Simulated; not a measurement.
**Al2H2+ (doublet): one geometry, many settings**

Aim: run Al2H2+ (doublet) at one geometry under a spread of methods and options, and see what each costs and gives.

The runs use an electronic-structure code, Gaussian basis; the settings change from run to run.

18 further runs of the same task are left out: 9 that didn't finish, 9 set aside as unsound or not needed.

### 1 What is computed

The geometry is a PBE0/def2-TZVP stationary point (not a proven minimum) of the parent state, kept for this charge and spin.

4 atoms, charge 1, spin multiplicity 2.

Atoms are counted from 1 here; the program's logs count them from 0.

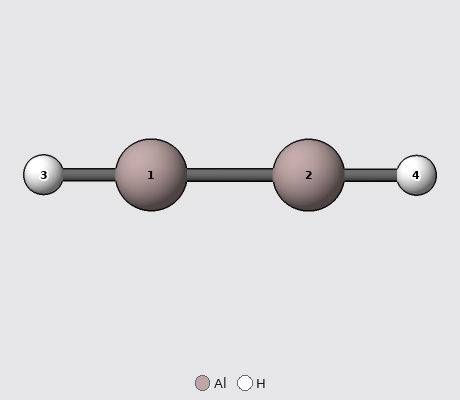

The structure; aluminium light grey, hydrogen white; atoms are numbered from 1 in the order of the file.

As a file:

```xyz
4
Al2H2
Al    0.0000    0.0000    1.1500
Al    0.0000    0.0000   -1.1500
H     0.0000    0.0000    2.7245
H     0.0000    0.0000   -2.7245
```

### 2 NEVPT2(3,2)/6-31G

The input, in.yaml:

```yaml
crystal:
  periodic: [false, false, false]
  atoms:
    - {symbol: Al, position_ang: [0.000000, 0.000000, 1.150006]}
    - {symbol: Al, position_ang: [0.000000, 0.000000, -1.150006]}
    - {symbol: H, position_ang: [0.000000, 0.000000, 2.724549]}
    - {symbol: H, position_ang: [0.000000, 0.000000, -2.724549]}
basis:
  gaussian: {orbitals: 6-31G}
total_charge: 1
magnetization: {spin_polarized: false, initial_magnetization: 1}
correlation: {method: sc_nevpt2, electrons: valence, active_space: {window: {electrons: 3, orbitals: 2}}}
accuracy: high
scf: {lower_state_search: off}
```

Started as:

```sh
$ dft run in.yaml --threads 1 --pin off --events-out ev --progress --plain --max-ram 2393MiB
```

Log:

```text
Functional definition: HF
  name "HF"
  cite "Fock, Z. Phys. 61, 126 (1930) doi:10.1007/BF01340294"
  parent pbe
  exchange = exact_x
  correlation = 0
these checks for a lower state are left out or cut short: stability, starts, cluster_reference, orbital_swaps, neighbouring_geometries, increment
620 factors; integrals over basis functions are off by at most 3.5e-9 eV
mean field evaluation 1: about -13186.7560 eV, gradient 7.9e0 eV
mean field evaluation 2: about -13186.7654 eV, gradient 7.9e0 eV
mean field evaluation 4: about -13187.2960 eV, gradient 2.8e-1 eV
mean field evaluation 8: about -13187.2962 eV, gradient 6.4e-4 eV
mean field -13187.29622195 eV, -484.6241974864 hartree, gradient 6.5e-8 eV, S^2 0.750000; 0 other end points of the search recorded, 0 dependent functions left out
reference -13187.29622195 eV, -484.6241974864 hartree; 14, 13 occupied and 16, 17 virtual orbitals, 620 factors
state -13187.29622195 eV, -484.6241974864 hartree
state -13187.29622195 eV, -484.6241974864 hartree; corrected -13188.59170345 eV, -484.6718055534 hartree
WARN: 1 active orbitals are nearly empty or full. The corrections depend on them more than the energy does, and are more stable in an active space without them
Total energy: -13188.59170345 eV, -484.6718055534 hartree
Checks for a lower state left out: stability, starts, cluster_reference, orbital_swaps, neighbouring_geometries, increment
```

Run time: 1.6 s. Hardware: 1 thread of Intel Xeon at 2.50GHz, shared host.

From the report: 1 determinant; active occupations 2.00, 1.00. The report marks this result as in doubt.

### 3 NEVPT2(5,4)/6-31G

in.yaml, as its differences from that of step 2:

```diff
@@ -11,4 +11,2 @@
 magnetization: {spin_polarized: false, initial_magnetization: 1}
-correlation: {method: sc_nevpt2, electrons: valence, active_space: {window: {electrons: 3, orbitals: 2}}}
-accuracy: high
-scf: {lower_state_search: off}
+correlation: {method: sc_nevpt2, electrons: outside_noble_gas, active_space: {window: {electrons: 5, orbitals: 4}, states: [{multiplicity: 2, weights: [1, 0.5]}, {multiplicity: 4, weights: [1]}]}}
```

The command is unchanged.

Log:

```text
Functional definition: HF
  name "HF"
  cite "Fock, Z. Phys. 61, 126 (1930) doi:10.1007/BF01340294"
  parent pbe
  exchange = exact_x
  correlation = 0
588 factors; integrals over basis functions are off by at most 1.3e-7 eV
mean field evaluation 1: about -13186.7571 eV, gradient 7.9e0 eV
mean field evaluation 2: about -13186.7657 eV, gradient 7.9e0 eV
mean field evaluation 4: about -13187.2959 eV, gradient 2.8e-1 eV
mean field evaluation 8: about -13187.2962 eV, gradient 6.2e-4 eV
mean field evaluation 16: about -13187.2962 eV, gradient 1.2e-6 eV
mean field -13187.29622191 eV, -484.6241974848 hartree, gradient 6.2e-6 eV, S^2 0.750000; 2 other end points of the search recorded, 0 dependent functions left out
reference -13187.29622191 eV, -484.6241974848 hartree; 14, 13 occupied and 16, 17 virtual orbitals, 588 factors
state -13187.37937107 eV, -484.6272531602 hartree
state -13187.36990449 eV, -484.6269052697 hartree
state -13187.37937107 eV, -484.6272531602 hartree; corrected -13188.59235715 eV, -484.6718295763 hartree
state -13187.36990449 eV, -484.6269052697 hartree; corrected -13188.58879563 eV, -484.6716986929 hartree
state -13183.43488754 eV, -484.4822960641 hartree
state -13183.43488754 eV, -484.4822960641 hartree; corrected -13184.84088498 eV, -484.5339655169 hartree
Total energy: -13187.09105598 eV, -484.6166577759 hartree
```

Wall time 3.8 s (1 thread of Intel Xeon at 2.50GHz, shared host).

From the report: 6 determinants; active occupations (of the averaged states) 2.00, 1.60, 0.80, 0.60.

### 4 CISD/def2-SVPD

The input, in.yaml:

```yaml
crystal:
  periodic: [false, false, false]
  atoms:
    - {symbol: Al, position_ang: [0.000000, 0.000000, 1.150006]}
    - {symbol: Al, position_ang: [0.000000, 0.000000, -1.150006]}
    - {symbol: H, position_ang: [0.000000, 0.000000, 2.724549]}
    - {symbol: H, position_ang: [0.000000, 0.000000, -2.724549]}
basis:
  gaussian: {orbitals: def2-SVPD}
total_charge: 1
magnetization: {spin_polarized: false, initial_magnetization: 1}
correlation: {active_space: {ras: {orbitals: [3, 1, 50], electrons: 7, max_holes: 2, max_particles: 2}, fixed_orbitals: true}}
scf: {lower_state_search: off}
```

The command is unchanged.

Log:

```text
Functional definition: HF
  name "HF"
  cite "Fock, Z. Phys. 61, 126 (1930) doi:10.1007/BF01340294"
  parent pbe
  exchange = exact_x
  correlation = 0
these checks for a lower state are left out or cut short: stability, starts, cluster_reference, orbital_swaps, neighbouring_geometries, increment
582 factors; integrals over basis functions are off by at most 9.3e-4 eV
mean field evaluation 1: about -13184.0566 eV, gradient 8.7e0 eV
mean field evaluation 2: about -13184.0612 eV, gradient 8.7e0 eV
mean field evaluation 4: about -13184.7322 eV, gradient 4.5e-1 eV
mean field evaluation 8: about -13184.7337 eV, gradient 1.3e-5 eV
mean field -13184.73374611 eV, -484.5300282361 hartree, gradient 2.0e-6 eV, S^2 0.750000; 0 other end points of the search recorded, 0 dependent functions left out
reference -13184.73374611 eV, -484.5300282361 hartree; 14, 13 occupied and 50, 51 virtual orbitals, 582 factors
state -13187.89368684 eV, -484.6461539159 hartree
Total energy: -13187.89368684 eV, -484.6461539159 hartree
Checks for a lower state left out: stability, starts, cluster_reference, orbital_swaps, neighbouring_geometries, increment
```

Wall time 5.5 s (1 thread of Intel Xeon at 2.50GHz, shared host).

From the report: 9,252 determinants.

### 5 CISD/6-31G

The input, in.yaml:

```yaml
crystal:
  periodic: [false, false, false]
  atoms:
    - {symbol: Al, position_ang: [0.000000, 0.000000, 1.150006]}
    - {symbol: Al, position_ang: [0.000000, 0.000000, -1.150006]}
    - {symbol: H, position_ang: [0.000000, 0.000000, 2.724549]}
    - {symbol: H, position_ang: [0.000000, 0.000000, -2.724549]}
basis:
  gaussian: {orbitals: 6-31G}
total_charge: 1
magnetization: {spin_polarized: false, initial_magnetization: 1}
correlation: {active_space: {ras: {orbitals: [3, 1, 16], electrons: 7, max_holes: 2, max_particles: 2}, fixed_orbitals: true}}
accuracy: high
output: {forces: true}
```

Launched as before.

Log:

```text
Functional definition: HF
  name "HF"
  cite "Fock, Z. Phys. 61, 126 (1930) doi:10.1007/BF01340294"
  parent pbe
  exchange = exact_x
  correlation = 0
620 factors; integrals over basis functions are off by at most 3.5e-9 eV
mean field evaluation 1: about -13186.7560 eV, gradient 7.9e0 eV
mean field evaluation 2: about -13186.7654 eV, gradient 7.9e0 eV
mean field evaluation 4: about -13187.2960 eV, gradient 2.8e-1 eV
mean field evaluation 8: about -13187.2962 eV, gradient 6.4e-4 eV
mean field evaluation 16: about -13187.2962 eV, gradient 1.7e-4 eV
mean field -13187.29622195 eV, -484.6241974864 hartree, gradient 6.5e-8 eV, S^2 0.750000; 2 other end points of the search recorded, 0 dependent functions left out
reference -13187.29622195 eV, -484.6241974864 hartree; 14, 13 occupied and 16, 17 virtual orbitals, 620 factors
state -13189.19563925 eV, -484.6939997847 hartree
the calculation of the forces begins
Total energy: -13189.19563925 eV, -484.6939997847 hartree
Atom 0 at     0.000000     0.000000     1.150006 Å, force     0.000000    -0.000000     2.150520 eV/Å
Atom 1 at     0.000000     0.000000    -1.150006 Å, force    -0.000000     0.000000    -2.150520 eV/Å
Atom 2 at     0.000000     0.000000     2.724549 Å, force    -0.000000     0.000000     0.214964 eV/Å
Atom 3 at     0.000000     0.000000    -2.724549 Å, force     0.000000    -0.000000    -0.214964 eV/Å
Dipole moment:    -0.000000     0.000000     0.000000 e Å
```

Wall time 4.1 s (1 thread of Intel Xeon at 2.50GHz, shared host).

From the report: 1,159 determinants.

### 6 NEVPT4(SD)(5,4)/6-31G

The input, in.yaml:

```yaml
crystal:
  periodic: [false, false, false]
  atoms:
    - {symbol: Al, position_ang: [0.000000, 0.000000, 1.150006]}
    - {symbol: Al, position_ang: [0.000000, 0.000000, -1.150006]}
    - {symbol: H, position_ang: [0.000000, 0.000000, 2.724549]}
    - {symbol: H, position_ang: [0.000000, 0.000000, -2.724549]}
basis:
  gaussian: {orbitals: 6-31G, point_charges: [{charge: 0.50, position_ang: [3.637, -0.746, -0.699]}]}
total_charge: 1
magnetization: {spin_polarized: false, initial_magnetization: 1}
correlation: {method: fic_nevpt4_sd, electrons: outside_noble_gas, active_space: {window: {electrons: 5, orbitals: 4}}}
```

Same command.

Log:

```text
Functional definition: HF
  name "HF"
  cite "Fock, Z. Phys. 61, 126 (1930) doi:10.1007/BF01340294"
  parent pbe
  exchange = exact_x
  correlation = 0
340 factors; integrals over basis functions are off by at most 1.3e-4 eV
mean field evaluation 1: about -13185.0532 eV, gradient 7.9e0 eV
mean field evaluation 2: about -13185.0601 eV, gradient 7.9e0 eV
mean field evaluation 4: about -13185.5871 eV, gradient 2.9e-1 eV
mean field evaluation 8: about -13185.5875 eV, gradient 8.4e-4 eV
mean field evaluation 16: about -13185.4798 eV, gradient 5.1e-1 eV
mean field evaluation 32: about -13185.6115 eV, gradient 6.9e-2 eV
mean field -13185.58749840 eV, -484.5614030540 hartree, gradient 1.7e-6 eV, S^2 0.750000; 4 other end points of the search recorded, 0 dependent functions left out
reference -13185.58749840 eV, -484.5614030540 hartree; 14, 13 occupied and 16, 17 virtual orbitals, 340 factors
state -13186.07992243 eV, -484.5794993032 hartree
state -13186.07992243 eV, -484.5794993032 hartree; corrected -13187.47099343 eV, -484.6306202196 hartree
Total energy: -13187.47099343 eV, -484.6306202196 hartree
```

It took 3.2 s on 1 thread of Intel Xeon at 2.50GHz, shared host.

From the report: 24 determinants; active occupations 2.00, 1.96, 1.00, 0.04.

### 7 CCSD/6-31G

The input, in.yaml:

```yaml
crystal:
  periodic: [false, false, false]
  atoms:
    - {symbol: Al, position_ang: [0.000000, 0.000000, 1.150006]}
    - {symbol: Al, position_ang: [0.000000, 0.000000, -1.150006]}
    - {symbol: H, position_ang: [0.000000, 0.000000, 2.724549]}
    - {symbol: H, position_ang: [0.000000, 0.000000, -2.724549]}
basis:
  gaussian: {orbitals: 6-31G}
total_charge: 1
magnetization: {spin_polarized: false, initial_magnetization: 1}
hamiltonian: {xc: {name: PBE0}}
correlation: {method: ccsd, electrons: all, diis_vectors: 2}
output: {forces: true}
```

Launched as before.

Log:

```text
Functional definition: PBE0
  name "PBE0"
  cite "Adamo & Barone, J. Chem. Phys. 110, 6158 (1999) doi:10.1063/1.478522"
  cite "Perdew, Burke & Ernzerhof, Phys. Rev. Lett. 77, 3865 (1996) doi:10.1103/PhysRevLett.77.3865"
  parent pbe
  parameter a = 0.25
  parameter kappa = 0.804
  parameter beta = 0.06672455060314922
  exchange = (1 - a)*pbe_x(kappa = kappa, mu = beta*pi^2/3) + a*exact_x
  correlation = pbe_c(beta = beta)
340 factors; integrals over basis functions are off by at most 1.3e-4 eV
mean field evaluation 1: about -13208.7640 eV, gradient 7.8e0 eV
mean field evaluation 2: about -13208.7932 eV, gradient 7.7e0 eV
mean field evaluation 4: about -13209.0611 eV, gradient 4.6e-1 eV
mean field evaluation 8: about -13209.0625 eV, gradient 2.5e-2 eV
mean field evaluation 16: about -13209.0888 eV, gradient 7.7e-1 eV
mean field -13209.06252842 eV, -485.4240944953 hartree, gradient 6.5e-7 eV, S^2 0.750000; 2 other end points of the search recorded, 0 dependent functions left out
mean field evaluation 32: about -13187.2624 eV, gradient 1.7e0 eV
reference -13187.10702748 eV, -484.6172447178 hartree; 14, 13 occupied and 16, 17 virtual orbitals, 340 factors
second order -1.62877187 eV of doubles, -0.16019050 eV of singles
cycle   1  -2.13540598 eV  change   -3.5e-1 eV  update   6.1e-2
cycle   2  -2.32970691 eV  change   -1.9e-1 eV  update   2.5e-2
cycle   3  -2.34149040 eV  change   -1.2e-2 eV  update   7.1e-3
cycle   4  -2.34621217 eV  change   -4.7e-3 eV  update   2.8e-3
cycle   5  -2.34642125 eV  change   -2.1e-4 eV  update   1.2e-3
cycle   6  -2.34588017 eV  change    5.4e-4 eV  update   5.1e-4
cycle   7  -2.34540664 eV  change    4.7e-4 eV  update   2.4e-4
cycle   8  -2.34526340 eV  change    1.4e-4 eV  update   1.1e-4
cycle   9  -2.34519735 eV  change    6.6e-5 eV  update   5.3e-5
cycle  10  -2.34517681 eV  change    2.1e-5 eV  update   2.7e-5
cycle  11  -2.34517582 eV  change    1.0e-6 eV  update   1.2e-5
cycle  12  -2.34517822 eV  change   -2.4e-6 eV  update   6.6e-6
cycle  13  -2.34517770 eV  change    5.2e-7 eV  update   3.0e-6
cycle  14  -2.34517759 eV  change    1.1e-7 eV  update   1.7e-6
cycle  15  -2.34517717 eV  change    4.2e-7 eV  update   1.0e-6
the calculation of the forces begins
Total energy: -13189.45220466 eV, -484.7034283893 hartree
Atom 0 at     0.000000     0.000000     1.150006 Å, force     0.000000     0.000000     2.122740 eV/Å
Atom 1 at     0.000000     0.000000    -1.150006 Å, force     0.000000    -0.000000    -2.122740 eV/Å
Atom 2 at     0.000000     0.000000     2.724549 Å, force     0.000000     0.000000     0.262554 eV/Å
Atom 3 at     0.000000     0.000000    -2.724549 Å, force     0.000000     0.000000    -0.262554 eV/Å
Dipole moment:    -0.000000    -0.000000    -0.000000 e Å
```

Wall time 10 s (1 thread of Intel Xeon at 2.50GHz, shared host).

From the report: correlation -2.3452 eV; T1 0.011; largest double amplitude 0.07. The orbitals are Kohn-Sham ones, so correlation energy and T1 don't compare with those on Hartree-Fock orbitals.

### 8 All runs side by side

Where basis and cores are those of an earlier FCI/6-31G run (-13189.3288 eV), and the state is the same kind, the miss against it is given. † marks a result that the program doubts.

```csv
level,correlated,functions,energy (eV),from FCI (meV),time
"NEVPT2(3,2)/6-31G †",valence,30,-13188.5917,,1.6 s
"NEVPT2(5,4)/6-31G (mean of several states)",outside noble gas,30,-13187.0911,,3.8 s
CISD/def2-SVPD,outside noble gas,64,-13187.8937,,5.5 s
CISD/6-31G,outside noble gas,30,-13189.1956,133.1,4.1 s
"NEVPT4(SD)(5,4)/6-31G (beside a point charge)",outside noble gas,30,-13187.4710,,3.2 s
CCSD/6-31G (on PBE0 orbitals),all,30,-13189.4522,,10 s
```

### 9 Results

```
quantity                                value
    runs                                    6
quickest           NEVPT2(3,2)/6-31G †, 1.6 s
 slowest  CCSD/6-31G (on PBE0 orbitals), 10 s
```

In words: Total energies in different bases, with other cores or another treatment of relativity can't be set against each other. CCSD/6-31G (on PBE0 orbitals) took 6 times as long as NEVPT2(3,2)/6-31G †; the jobs differ in more than the method.
